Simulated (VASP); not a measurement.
# How number of MPI ranks and k-mesh change a VASP run on WS2 (Tungstenite), part 3 of 3

Aim: find what the number of MPI ranks and k-mesh change for WS2 (Tungstenite), and what they cost. The series runs use PBE. The start is a cell from a database of measured crystal structures.

VASP 6.6.1; PBE; plane waves and PAW (W, S).

Still holding for the runs below: This run has no spin polarisation, although W can carry a moment. Spin-orbit coupling is off here; with elements this heavy it splits and shifts levels by tenths of an eV or more.

So far. Step 12 (K-mesh: 10 10 3): Against the run before the energy moves by +0.29 meV an atom and the pressure by +0.01 GPa, after 14 cycles in 11 s.

## (13) K-mesh: 12 12 3

INCAR reads:

```
SYSTEM = WS2
PREC = Accurate
ENCUT = 400
EDIFF = 1E-06
NELM = 100
ISMEAR = -1
SIGMA = 0.05
LREAL = .FALSE.
ALGO = Normal
GGA = PE
NBANDS = 24
LASPH = .TRUE.
LORBIT = 11
LWAVE = .FALSE.
LCHARG = .FALSE.
KPAR = 8
ISIF = 2
```

POSCAR reads:

```
WS2
1.0
    3.1532000000      0.0000000000      0.0000000000
   -1.5766000000      2.7307513032      0.0000000000
    0.0000000000      0.0000000000     12.3230000000
W S
2 4
Direct
    0.3333333333      0.6666666667      0.2500000000
    0.6666666667      0.3333333333      0.7500000000
    0.3333333333      0.6666666667      0.6225000000
    0.6666666667      0.3333333333      0.1225000000
    0.3333333333      0.6666666667      0.8775000000
    0.6666666667      0.3333333333      0.3775000000
```

KPOINTS reads:

```
Automatic mesh
0
Gamma
12 12 3
0 0 0
```

The projector-augmented-wave data sets are W and S (PBE family, release 64).

The run is started by

```sh
mpirun -np 8 vasp_std
```

Output:

```text
[... set-up lines as in an earlier step ...]
 entering main loop
       N       E                     dE             d eps       ncg     rms          rms(c)
DAV:   1     0.158144160071E+03    0.15814E+03   -0.14090E+04  1824   0.108E+03
DAV:   2    -0.378904256488E+02   -0.19603E+03   -0.18912E+03  2536   0.253E+02
DAV:   3    -0.499108704230E+02   -0.12020E+02   -0.11939E+02  2464   0.627E+01
DAV:   4    -0.501376132172E+02   -0.22674E+00   -0.22633E+00  2400   0.972E+00
[...]
DAV:  12    -0.473266442808E+02   -0.10409E-04   -0.42223E-04  2568   0.128E-01    0.552E-02
DAV:  13    -0.473266522594E+02   -0.79786E-05   -0.29626E-05  2464   0.320E-02    0.186E-02
DAV:  14    -0.473266516898E+02    0.56964E-06   -0.17293E-06  1896   0.752E-03
   1 F= -.47326652E+02 E0= -.47326651E+02  d E =-.693076E-06
```

The job ended after 13 s (8 MPI ranks of Intel Xeon Platinum 8375C at 2.90GHz (Ice Lake), shared host; peak memory 1.9 GiB; 76 s of CPU time).

From OUTCAR (step 13):

```text
  Total        2.4283434      2.4283434      2.4899131      0.0000000      0.0000000      0.0000000
  in kB       36.6665937     36.6665937     37.5962613      0.0000000      0.0000000      0.0000000
  external PRESSURE =      36.9764829 kB  Pullay stress =       0.0000000 kB

 POSITION                                       TOTAL-FORCE (eV/Angst)
 -----------------------------------------------------------------------------------
     -0.00000      1.82050      3.08075         0.000000      0.000000      0.000000
      1.57660      0.91025      9.24225        -0.000000      0.000000      0.000000
     -0.00000      1.82050      7.67107         0.000000      0.000000     -0.057910
      1.57660      0.91025      1.50957        -0.000000      0.000000     -0.057910
     -0.00000      1.82050     10.81343         0.000000     -0.000000      0.057910
      1.57660      0.91025      4.65193        -0.000000     -0.000000      0.057910
 -----------------------------------------------------------------------------------
    total drift:                               -0.000000      0.000000     -0.000000

  FREE ENERGIE OF THE ION-ELECTRON SYSTEM (eV)
  ---------------------------------------------------
  free  energy   TOTEN  =       -47.3266516898 eV

  energy  without entropy=      -47.3266509967  energy(sigma->0) =      -47.32665134

[... 1 part as in an earlier step ...]

[... 2 further parts left out ...]
[key lines of the parts left out:]
E-fermi :   6.8453
```

Against the run before the energy moves by +0.03 meV an atom while the pressure stays within 0.01 GPa, after 14 cycles in 13 s.

## (14) K-mesh: 15 15 4

INCAR is that of step 13.

POSCAR is that of step 13.

KPOINTS reads:

```
Automatic mesh
0
Gamma
15 15 4
0 0 0
```

The run is started by

```sh
mpirun -np 8 vasp_std
```

Output:

```text
[... set-up lines as in an earlier step ...]
 entering main loop
       N       E                     dE             d eps       ncg     rms          rms(c)
DAV:   1     0.158819227887E+03    0.15882E+03   -0.14055E+04  3888   0.108E+03
DAV:   2    -0.379983069742E+02   -0.19682E+03   -0.18982E+03  5400   0.255E+02
DAV:   3    -0.498770173459E+02   -0.11879E+02   -0.11791E+02  5192   0.629E+01
DAV:   4    -0.501371479833E+02   -0.26013E+00   -0.25962E+00  5368   0.103E+01
[...]
DAV:  12    -0.473266635085E+02   -0.20469E-04   -0.39403E-04  5376   0.123E-01    0.538E-02
DAV:  13    -0.473266706976E+02   -0.71891E-05   -0.27193E-05  5376   0.303E-02    0.171E-02
DAV:  14    -0.473266703298E+02    0.36787E-06   -0.19662E-06  4056   0.802E-03
   1 F= -.47326670E+02 E0= -.47326670E+02  d E =-.525426E-06
```

The job ended after 22 s (8 MPI ranks; peak memory 2.3 GiB).

Parts of OUTCAR (step 14):

```text
  Total        2.4285047      2.4285047      2.4892862      0.0000000      0.0000000      0.0000000
  in kB       36.6690296     36.6690296     37.5867952      0.0000000      0.0000000      0.0000000
  external PRESSURE =      36.9749515 kB  Pullay stress =       0.0000000 kB

 POSITION                                       TOTAL-FORCE (eV/Angst)
 -----------------------------------------------------------------------------------
     -0.00000      1.82050      3.08075        -0.000000     -0.000000      0.000000
      1.57660      0.91025      9.24225        -0.000000     -0.000000      0.000000
     -0.00000      1.82050      7.67107         0.000000     -0.000000     -0.057915
      1.57660      0.91025      1.50957        -0.000000      0.000000     -0.057915
     -0.00000      1.82050     10.81343        -0.000000     -0.000000      0.057915
      1.57660      0.91025      4.65193         0.000000      0.000000      0.057915
 -----------------------------------------------------------------------------------
    total drift:                               -0.000000      0.000000     -0.000000

  FREE ENERGIE OF THE ION-ELECTRON SYSTEM (eV)
  ---------------------------------------------------
  free  energy   TOTEN  =       -47.3266703298 eV

  energy  without entropy=      -47.3266698043  energy(sigma->0) =      -47.32667007

[... 1 part as in an earlier step ...]

[... 2 further parts left out ...]
[key lines of the parts left out:]
E-fermi :   6.8508
```

Against the run before the energy stays within 0.01 meV an atom and the pressure within 0.01 GPa, after 14 cycles in 22 s.

## (15) The k-mesh series as a table

This step: convergence of PBE results with the mesh; plane waves and PAW (VASP 6.6.1).

This step runs nothing: it gathers the runs above.

Differences are taken from the run with 15 15 4. Results of the series, by row:

| setting | status | energy less the reference (meV/atom) | pressure (GPa) | largest force difference (meV/Å) | gap (eV) | SCF cycles | wall time (s) |
| --- | --- | --- | --- | --- | --- | --- | --- |
| 2 2 1 | converged | 344.4 | 6.818 | 359.5 | 2.055 | 15 | 3.2 |
| 3 3 1 | converged | 24.01 | 4.084 | 250.7 | 1.375 | 14 | 3.2 |
| 4 4 1 | converged | -12.05 | 3.462 | 90.39 | 1.374 | 14 | 3.4 |
| 6 6 2 | converged | 0.5872 | 3.704 | 3.86 | 1.002 | 14 | 8.2 |
| 7 7 2 | converged | -0.3163 | 3.691 | 1.918 | 1.1 | 14 | 8.2 |
| 10 10 3 | converged | -0.02262 | 3.696 | 0.353 | 1.071 | 14 | 11 |
| 12 12 3 | converged | 0.003122 | 3.698 | 0.005 | 1.001 | 14 | 12.8 |
| 15 15 4 | converged | 0 | 3.697 | 0 | 1.04 | 14 | 22 |

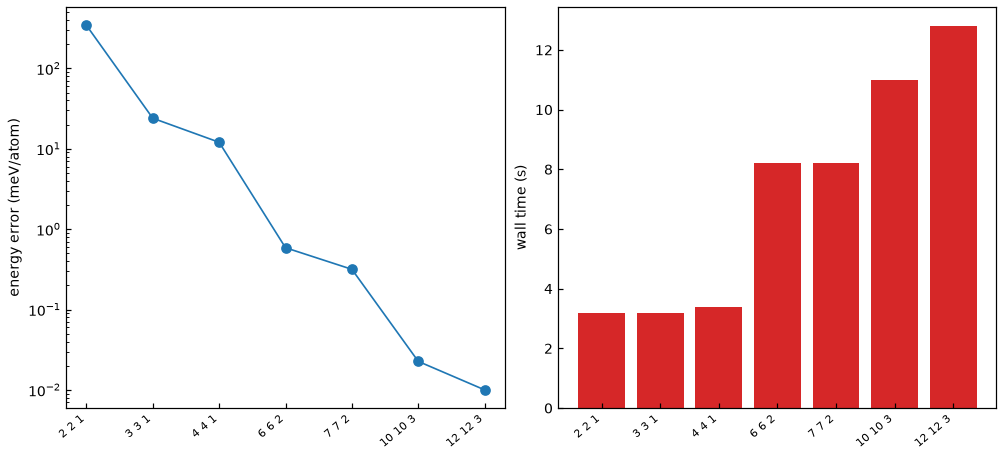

The energy error in size, against the reference run (errors under 0.01 are drawn at 0.01), and the wall time by setting.

## (16) Results

```
wall time from fewest to most ranks                                    : 24 s to 9.4 s
k-mesh from which the energy stays within 10 meV/atom of the reference : 6 6 2
k-mesh from which the energy stays within 1 meV/atom of the reference  : 6 6 2
k-mesh from which the pressure stays within 0.2 GPa of the reference   : 6 6 2
spread of the pressure over the k-mesh                                 : 3.36 GPa
spread of the energy over the k-mesh                                   : 356 meV/atom
```

On 8 ranks the run uses the cores at 32 % of the efficiency of 1. From 6 6 2 on, the energy stays within 1 meV an atom of the reference, at 37 % of its time. The pressure holds within 0.2 GPa from 6 6 2 on. The energy swings above and below the reference, since the sum over k-points is not variational. The gap in the table jumps with the points that each mesh happens to hold, and is no measure of convergence. Differences are taken from the run with 15 15 4, which is itself not the exact limit. Going from 1 ranks to 8 ranks shortens the run by a factor of 2.6; on a shared host such times are rough. The run at 2 2 1 is over 30 meV an atom or 2 GPa off and describes the material poorly.

[Lines on the potential files, build, host, timing and source positions are cut from VASP's logs without a mark.]

[Logs are printed without paths, hosts, clocks, repeated set-up lines and the standing remarks that a program may print on its own settings, such as how far it seeks lower states.]

[Hosts, paths, dates, database ids (printed as entryN), source tags and the programs' standing remarks are cut or masked in the printed files.]

[A measured line is paired with the nearest computed mode of its activity, which favours agreement.]

[In band tables of VASP the shares of atoms and orbitals are scaled to a sum of 1 inside the atoms' spheres.]
